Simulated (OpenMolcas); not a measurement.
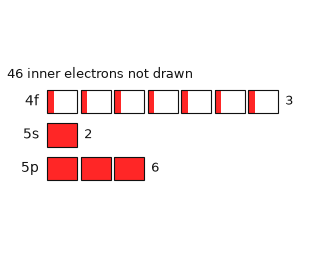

The outer shells of the leading configuration of the lowest level: a box for each of the 2l + 1 orbitals, shaded by the share of the shell that is filled, with the electron count at the right.

# Run report: Nd³⁺, multiconfigurational calculation (part 1 of 2)

- system: Nd³⁺, among 6 point charges of −0.5 e at 2.35 Å, tetragonal octahedron (D4h), axial distortion 0.95, whose field is part of the energies.
- method: state-averaged CASSCF, active space 3 electrons in the shell 4f, basis ANO-RCC-VDZP, DKH2 scalar Hamiltonian, spin-orbit coupling by RASSI with atomic mean-field integrals (OpenMolcas)

**The input**
```
&GATEWAY
Coord
1

Nd 0.0 0.0 0.0
Basis=ANO-RCC-VDZP
Group=XYZ
NoMove
AngMom=0.0 0.0 0.0
AMFI
XField
3 Angstrom 0
2.350000 0.000000 0.000000 -0.500000
0.000000 2.350000 0.000000 -0.500000
0.000000 0.000000 2.232500 -0.500000
&SEWARD
&RASSCF
FileOrb=start.orb
Symmetry=2
Spin=4
nActEl=3 0 0
Inactive=15 12
Ras2=0 7
CIRoot=35 35 1
SDav=35
CIMx=300
Iter=120 100
PrWF=0.3
OrbListing=Nothing
MaxOrb=0
>>> COPY $Project.JobIph JOB001
&RASSCF
FileOrb=start.orb
Symmetry=2
Spin=2
nActEl=3 0 0
Inactive=15 12
Ras2=0 7
CIRoot=112 112 1
SDav=112
CIMx=300
Iter=120 100
PrWF=0.3
OrbListing=Nothing
MaxOrb=0
CIOnly
>>> COPY $Project.JobIph JOB002
&RASSI
NrOfJobIphs=2 35 89
1 2 3 4 5 6 7 8 9 10 11 12 13 14 15 16 17 18 19 20 21 22 23 24 25 26 27
28 29 30 31 32 33 34 35
1 2 3 4 5 6 7 8 9 10 11 12 13 14 15 16 17 18 19 20 21 22 23 24 25 26 27
28 29 30 31 32 33 34 35 36 37 38 39 40 41 42 43 44 45 46 47 48 49 50 51
52 53 54 55 56 57 58 59 60 61 62 63 64 65 66 67 68 69 70 71 72 73 74 75
76 77 78 79 80 81 82 83 84 85 86 87 88 89
IphNames
JOB001
JOB002
EJob
SpinOrbit
DIPRint=1.0
SOCoupling=1000.0
Subsets=2
Property=9
'ANGMOM' 1 'ANGMOM' 2 'ANGMOM' 3 'MLTPL  1' 1 'MLTPL  1' 2 'MLTPL  1' 3
'AMFI' 1 'AMFI' 2 'AMFI' 3
SOProperty=3
'ANGMOM' 1 'ANGMOM' 2 'ANGMOM' 3
```

The file start.orb holds starting orbitals from an earlier step. A driver script formed the levels outside the program, from RASSI's spin-orbit matrix and the active-space energies, averaged over the components of each term or state.

Run as:
```bash
OMP_NUM_THREADS=1 MOLCAS_MEM=2252 MOLCAS_PROJECT=a pymolcas a.inp > a.log  # once for each step of the input, in one work folder
```

**Log (extracts)**
```
--- SEWARD ---
Basis set label: ND.ANO-RCC...7S6P4D2F1G.

      Electronic valence basis set:
      ------------------
      Associated Effective Charge  60.000000 au
      Associated Actual Charge     60.000000 au
      Nuclear Model: Point charge

      Shell  nPrim  nBasis  Cartesian Spherical Contaminant
         s      25       7        X
         p      22       6        X
         d      15       4                 X
         f      11       2                 X
         g       4       1                 X
                  Relativistic Douglas-Kroll-Hess integrals:
                    - DKH order of Hamiltonian: 2
                    - DKH order of Properties : 0
                  Atomic mean-field integrals
--- RASSCF ---
Wave function specifications:
      -----------------------------

      Number of closed shell electrons          54
      Number of electrons in active shells       3
      Max number of holes in RAS1 space          0
      Max nr of electrons in RAS3 space          0
      Number of inactive orbitals               27
      Number of active orbitals                  7
      Number of secondary orbitals              34
      Spin quantum number                      1.5
      State symmetry                             2
Orbital specifications:
      -----------------------

      Symmetry species                           1   2
                                                ag  au
      Frozen orbitals                            0   0
      Inactive orbitals                         15  12
      Active orbitals                            0   7
      RAS1 orbitals                              0   0
      RAS2 orbitals                              0   7
      RAS3 orbitals                              0   0
      Secondary orbitals                        21  13
      Deleted orbitals                           0   0
      Number of basis functions                 36  32
      Number of CSFs                            35
      Number of root(s) required                35
      Iter CI   SX   CI       RASSCF       Energy    max ROT     max BLB   max BLB  Level Ln srch  Step   QN
          iter iter root      energy       change     param      element    value   shift minimum  type update
 Nr of preliminary CI iterations:   1
      Total energies have been shifted. Add                -9000.00 au
        1   1    7    0  -616.64190471    0.00E+00  -9.01E-02   12  25 2 -2.04E-01*  0.14   0.00    SX    NO
        2   1    7    0  -616.71931400   -7.74E-02* -4.63E-02   13  26 1  7.40E-02*  0.42   0.00    SX    NO
        3   1    6    0  -616.72979818   -1.05E-02* -1.32E-02   14  27 1 -2.39E-02*  0.32   0.00    SX    NO
        4   1    6    0  -616.73092767   -1.13E-03*  5.99E-03   13  26 1  9.22E-03*  0.36   0.00    SX    NO
        5   1    6    0  -616.73109170   -1.64E-04*  1.41E-03   14  27 1 -3.44E-03*  0.35   0.74    QN   YES
        6   1    5    0  -616.73111733   -2.56E-05* -1.17E-04   12  22 2  3.87E-04*  0.35   1.02    QN   YES
        7   1    4    0  -616.73111755   -2.16E-07* -7.57E-05   12  22 2  1.03E-04*  0.35   1.31    QN   YES
        8   1    4    0  -616.73111757   -2.37E-08*  4.24E-05   12  16 2  1.66E-05   0.35   0.88    QN   YES
        9   1    3    0  -616.73111758   -2.04E-09   4.46E-06   12  16 2  7.55E-06   0.35   0.98    QN   YES
      Convergence after  9 iterations
       10   1    3    0  -616.73111758   -2.02E-10   4.46E-06   12  16 2  3.53E-06   0.35   0.98    QN   YES
      Natural orbitals and occupation numbers for root  1
      sym 2:   0.535282   0.442186   0.464718   0.001583   0.464718   0.556231   0.535282
      Natural orbitals and occupation numbers for root  2
      sym 2:   0.514242   0.481016   0.485758   0.000185   0.485758   0.518799   0.514242
      Natural orbitals and occupation numbers for root  3
      sym 2:   0.261679   0.261679   0.738321   0.233764   0.738321   0.476791   0.289445
::    RASSCF root number  1 Total energy:  -9616.79817401
::    RASSCF root number  2 Total energy:  -9616.79817294
::    RASSCF root number  3 Total energy:  -9616.79794031
::    RASSCF root number  4 Total energy:  -9616.79790966
::    RASSCF root number  5 Total energy:  -9616.79790966
::    RASSCF root number  6 Total energy:  -9616.79787434
::    RASSCF root number  7 Total energy:  -9616.79761098
::    RASSCF root number  8 Total energy:  -9616.79761098
::    RASSCF root number  9 Total energy:  -9616.79756529
::    RASSCF root number 10 Total energy:  -9616.79755728
::    RASSCF root number 11 Total energy:  -9616.79754461
::    RASSCF root number 12 Total energy:  -9616.79754461
::    RASSCF root number 13 Total energy:  -9616.79749747
::    RASSCF root number 14 Total energy:  -9616.73153665
::    RASSCF root number 15 Total energy:  -9616.73131912
::    RASSCF root number 16 Total energy:  -9616.73131912
::    RASSCF root number 17 Total energy:  -9616.73112760
::    RASSCF root number 18 Total energy:  -9616.73101002
::    RASSCF root number 19 Total energy:  -9616.73096040
::    RASSCF root number 20 Total energy:  -9616.73096040
::    RASSCF root number 21 Total energy:  -9616.73076086
::    RASSCF root number 22 Total energy:  -9616.69365119
::    RASSCF root number 23 Total energy:  -9616.69360920
::    RASSCF root number 24 Total energy:  -9616.69360920
::    RASSCF root number 25 Total energy:  -9616.69307274
::    RASSCF root number 26 Total energy:  -9616.69293567
::    RASSCF root number 27 Total energy:  -9616.69272410
::    RASSCF root number 28 Total energy:  -9616.69272410
::    RASSCF root number 29 Total energy:  -9616.69265842
::    RASSCF root number 30 Total energy:  -9616.69227847
--- RASSCF ---
Wave function specifications:
      -----------------------------

      Number of closed shell electrons          54
      Number of electrons in active shells       3
      Max number of holes in RAS1 space          0
      Max nr of electrons in RAS3 space          0
      Number of inactive orbitals               27
      Number of active orbitals                  7
      Number of secondary orbitals              34
      Spin quantum number                      0.5
      State symmetry                             2
Orbital specifications:
      -----------------------

      Symmetry species                           1   2
                                                ag  au
      Frozen orbitals                            0   0
      Inactive orbitals                         15  12
      Active orbitals                            0   7
      RAS1 orbitals                              0   0
      RAS2 orbitals                              0   7
      RAS3 orbitals                              0   0
      Secondary orbitals                        21  13
      Deleted orbitals                           0   0
      Number of basis functions                 36  32
      Number of CSFs                           112
      Number of root(s) required               112
      Iter CI   SX   CI       RASSCF       Energy    max ROT     max BLB   max BLB  Level Ln srch  Step   QN
          iter iter root      energy       change     param      element    value   shift minimum  type update
 Nr of preliminary CI iterations:   1
        1   1    0    0 -9616.63032297    0.00E+00   0.00E+00   16  29 2 -7.83E-03*  0.00   0.00    SX    NO
      Natural orbitals and occupation numbers for root  1
      sym 2:   0.439081   0.469371   0.394870   0.430477   0.394870   0.432249   0.439081
      Natural orbitals and occupation numbers for root  2
      sym 2:   0.413846   0.477627   0.440258   0.405002   0.408630   0.417942   0.436695
      Natural orbitals and occupation numbers for root  3
      sym 2:   0.408630   0.477627   0.440258   0.405002   0.436695   0.417942   0.413846
::    RASSCF root number  1 Total energy:  -9616.73231598
::    RASSCF root number  2 Total energy:  -9616.73230366
::    RASSCF root number  3 Total energy:  -9616.73230366
::    RASSCF root number  4 Total energy:  -9616.73223319
::    RASSCF root number  5 Total energy:  -9616.73223057
::    RASSCF root number  6 Total energy:  -9616.73223057
::    RASSCF root number  7 Total energy:  -9616.73202312
::    RASSCF root number  8 Total energy:  -9616.73199043
::    RASSCF root number  9 Total energy:  -9616.73197419
::    RASSCF root number 10 Total energy:  -9616.73197419
::    RASSCF root number 11 Total energy:  -9616.73196125
::    RASSCF root number 12 Total energy:  -9616.71057548
::    RASSCF root number 13 Total energy:  -9616.71055132
::    RASSCF root number 14 Total energy:  -9616.71055132
::    RASSCF root number 15 Total energy:  -9616.71050099
::    RASSCF root number 16 Total energy:  -9616.71046919
::    RASSCF root number 17 Total energy:  -9616.71037255
::    RASSCF root number 18 Total energy:  -9616.71037255
::    RASSCF root number 19 Total energy:  -9616.71025752
::    RASSCF root number 20 Total energy:  -9616.71025527
::    RASSCF root number 21 Total energy:  -9616.69956310
::    RASSCF root number 22 Total energy:  -9616.69956310
::    RASSCF root number 23 Total energy:  -9616.69896144
::    RASSCF root number 24 Total energy:  -9616.69890703
::    RASSCF root number 25 Total energy:  -9616.69888707
::    RASSCF root number 26 Total energy:  -9616.69886919
::    RASSCF root number 27 Total energy:  -9616.69886919
::    RASSCF root number 28 Total energy:  -9616.69871311
::    RASSCF root number 29 Total energy:  -9616.69853669
::    RASSCF root number 30 Total energy:  -9616.69853669
```

(Continued in part 2.) Outcome of the run: converged.

Run time: the OpenMolcas run behind this took 45 s of wall time on one thread of Intel Xeon Platinum 8488C (Sapphire Rapids). The host was shared with other jobs, which can slow a run.
